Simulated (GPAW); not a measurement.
# AlP: what the settings do to the optical spectrum, part 2 of 2

Settings are changed, step by step, from a base run on AlP. The cell comes from an older database entry, whose edges can differ from later determinations, mostly by under a per cent.

GPAW 26.7.0; DFT, PBE, plane-wave PAW (GPAW data sets), scalar-relativistic, RPA, optical limit.

So far. Step 7 (Scissors of 1.2 eV): ε∞ goes from 7.62 to 6.42 and the main peak goes from 4.52 to 5.72 eV, at about the same cost with the bands' step included (this step alone took 3.5 s, against 3.4 s).

The database entry behind the starting cell differs from later determinations by our own check (0.1 to 0.3 % short, probably kX units), so it need not match the best structure at ambient conditions.

## 8. Scissors of 1.6 eV (continued)

The runs together. Im ε against photon energy; read off at these points:

| photon energy (eV) | base run | scissors of 1.6 eV |
| --- | --- | --- |
| 0.00 | 0 | 0 |
| 0.50 | 0.0415 | 0.0172 |
| 1.00 | 0.0894 | 0.0357 |
| 1.50 | 0.153 | 0.0572 |
| 2.00 | 0.252 | 0.0839 |
| 2.50 | 0.437 | 0.120 |
| 3.00 | 0.921 | 0.172 |
| 3.50 | 3.77 | 0.256 |
| 4.00 | 11.8 | 0.413 |
| 4.50 | 20.8 | 0.792 |
| 5.00 | 15.8 | 2.66 |
| 5.50 | 12.1 | 9.89 |
| 5.66 | 14.1 | 13.7 |
| 6.00 | 7.88 | 19.7 |
| 6.12 | 6.94 | 20.9 |
| 6.50 | 6.81 | 17.1 |
| 7.00 | 4.54 | 11.7 |
| 7.50 | 4.55 | 9.44 |
| 8.00 | 4.05 | 7.07 |
| 8.50 | 2.55 | 4.70 |
| 9.00 | 2.25 | 4.85 |
| 9.50 | 2.08 | 4.27 |
| 10.00 | 1.65 | 2.75 |
| 10.50 | 1.58 | 2.20 |
| 11.00 | 1.08 | 2.48 |
| 11.50 | 0.858 | 1.59 |
| 12.00 | 0.886 | 1.83 |
| 12.50 | 0.683 | 1.14 |
| 13.00 | 0.500 | 1.01 |
| 13.50 | 0.439 | 0.934 |

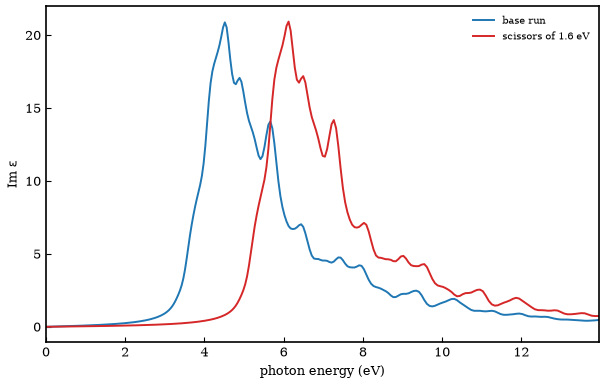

Im ε, plotted against photon energy.

ε∞ goes from 7.62 to 6.11 and the main peak goes from 4.52 to 6.12 eV, at about the same cost with the bands' step included (this step alone took 3.5 s, against 3.4 s).

## 9. Scissors of 2 eV

df.py reads:

```python
from gpaw.response.df import DielectricFunction

df = DielectricFunction('full.gpw', frequencies={'type': 'nonlinear', 'domega0': 0.03, 'omega2': 8},
                        ecut=50,
                        eta=0.15,
                        nbands=25,
                        eshift=2.0,
                        txt='df.txt')
for direction in ['x']:
    df.get_dielectric_function(xc='RPA', direction=direction, filename=f'df_{direction}.csv')
```

Started as:

```
$ OMP_NUM_THREADS=1 python df.py
```

Numbers of over 12 decimals in the logs are rounded to 6 here.

The program printed:

```text
Using integrator: PointIntegrator
NonLinearFrequencyDescriptor(from 0.000 to 44.193 eV, 449 points)
Nonperiodic BCs:  [False False False]
Using integrator: PointIntegrator
NonLinearFrequencyDescriptor(from 0.000 to 44.193 eV, 449 points)
Nonperiodic BCs:  [False False False]

Calculating chi0 body with:
    Ground state adapter containing:
    Number of spins: 1
    Number of kpoints: 1331
    Number of irreducible kpoints: 56
    Number of completely occupied states: 4
    Number of partially occupied states: 4

    Linear response parametrization:
    q_c: [0.0, 0.0, 0.0]
[...]
Calculating chi0 optical extensions with:
    Ground state adapter containing:
    Number of spins: 1
    Number of kpoints: 1331
    Number of irreducible kpoints: 56
    Number of completely occupied states: 4
    Number of partially occupied states: 4

    Linear response parametrization:
    Number of frequency points: 449
    Planewave cutoff: 50.0
    Number of bands: 25
    Number of planewaves: 27
    Broadening (eta): 0.15
Integrating chi0 head and wings.

Symmetries of q_c:
    Direct symmetries (Uq -> q): 24
    Indirect symmetries (TUq -> q): 24
In total 48 allowed symmetries.

56 groups of equivalent kpoints. 95.792637% reduction.

Integral kind: spectral function wings
```

The job ended after 3.3 s (1 thread of Intel Xeon Platinum 8488C (Sapphire Rapids), shared host; peak memory 0.22 GiB).

Numbers from this step:

```
electronic dielectric constant ε∞, mean over x, y and z (by symmetry where fewer were run) : 5.840
main peak of Im epsilon, first axis                                                        : 6.517 eV
```

The runs together. Table of Im ε by photon energy; read off at these points:

| photon energy (eV) | base run | scissors of 2 eV |
| --- | --- | --- |
| 0.0 | 0 | 0 |
| 1.0 | 0.0894 | 0.0296 |
| 2.0 | 0.252 | 0.0682 |
| 3.0 | 0.921 | 0.133 |
| 4.0 | 11.8 | 0.283 |
| 4.5 | 20.8 | 0.465 |
| 5.0 | 15.8 | 0.948 |
| 5.7 | 13.8 | 7.37 |
| 6.0 | 7.88 | 11.9 |
| 6.5 | 6.81 | 20.8 |
| 7.0 | 4.54 | 16.0 |
| 8.0 | 4.05 | 8.02 |
| 9.0 | 2.25 | 4.65 |
| 10.0 | 1.65 | 4.15 |
| 11.0 | 1.08 | 2.32 |
| 12.0 | 0.886 | 1.70 |
| 13.0 | 0.500 | 1.13 |

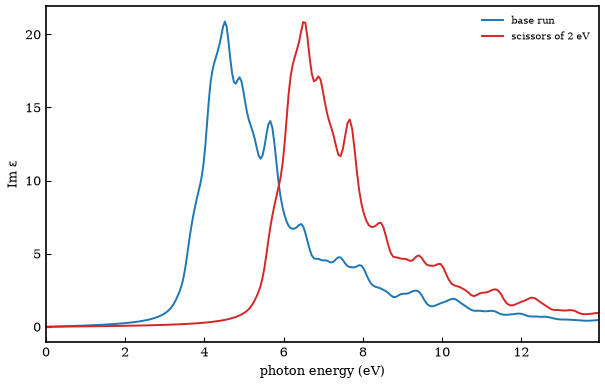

Im ε, plotted against photon energy.

ε∞ goes from 7.62 to 5.84 and the main peak goes from 4.52 to 6.52 eV, at about the same cost with the bands' step included (this step alone took 3.3 s, against 3.4 s).

## 10. The ladder

Times include the step that made the bands; memory is that of the last step alone.

Times are for 1 thread of Intel Xeon Platinum 8488C (Sapphire Rapids), shared host. The series side by side:

| no. | run | electronic dielectric constant ε∞, mean over x, y and z (by symmetry where fewer were run) | main peak of Im epsilon, first axis (eV) | time | memory (GiB) |
| --- | --- | --- | --- | --- | --- |
| 1 | dielectric function, RPA | 7.623 | 4.516 | 19 s | 0.21 |
| 2 | scissors of 0.4 eV | 7.162 | 4.917 | 19 s | 0.21 |
| 3 | scissors of 0.8 eV | 6.763 | 5.316 | 19 s | 0.22 |
| 4 | scissors of 1.2 eV | 6.417 | 5.716 | 19 s | 0.22 |
| 5 | scissors of 1.6 eV | 6.111 | 6.115 | 19 s | 0.21 |
| 6 | scissors of 2 eV | 5.840 | 6.517 | 19 s | 0.22 |

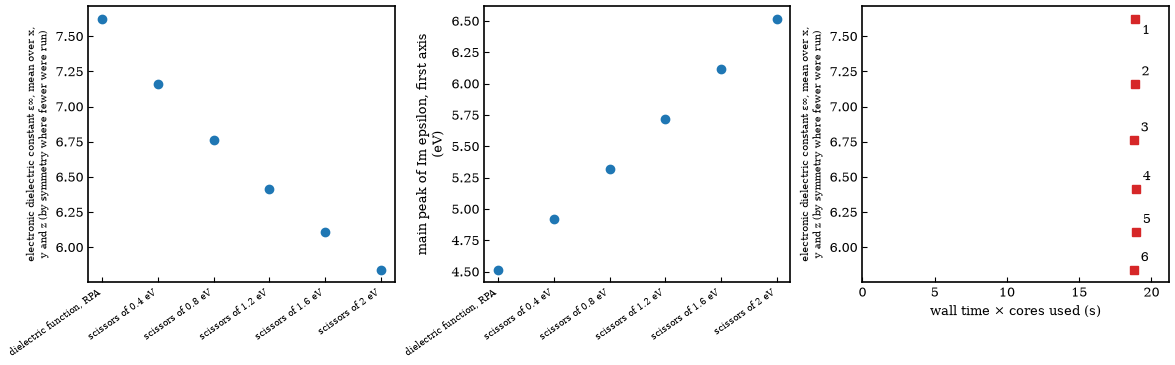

The series as plots; the last panel sets the first result against cost, with the runs numbered as in the table.

## 11. What came out

```yaml
electronic_dielectric_constant_eps_infinity_mean_over_x_y_and_z_by_symmetry_where_fewer_were_run_rpa: 7.62
main_peak_of_im_epsilon_first_axis: 4.52 eV
```

**Reading.** ε∞ moves most in “scissors of 2 eV” (-23 %), “scissors of 1.6 eV” (-20 %) and “scissors of 1.2 eV” (-16 %). On the mesh the gap is 1.62 eV and the least direct gap 3.34 eV, so on this mesh the band edges lie at different points. Across the runs of step 10 the electronic dielectric constant ε∞, mean over x, y and z (by symmetry where fewer were run) runs from 5.84 (scissors of 2 eV) to 7.62 (dielectric function, RPA). Excitons and phonon-assisted transitions are missing; PBE gaps are as a rule too small, which pulls the onset down and ε∞ up. The sum runs over mesh points, so small or evenly spaced maxima can still be ripples of the mesh.

[Machine, clock and banner lines and Python warnings are left out of the logs.]

[Logs are printed without paths, hosts, clocks, repeated set-up lines and the standing remarks that a program may print on its own settings, such as how far it seeks lower states.]

[Hosts, paths, dates, database ids (printed as entryN), source tags and the programs' standing remarks are cut or masked in the printed files.]
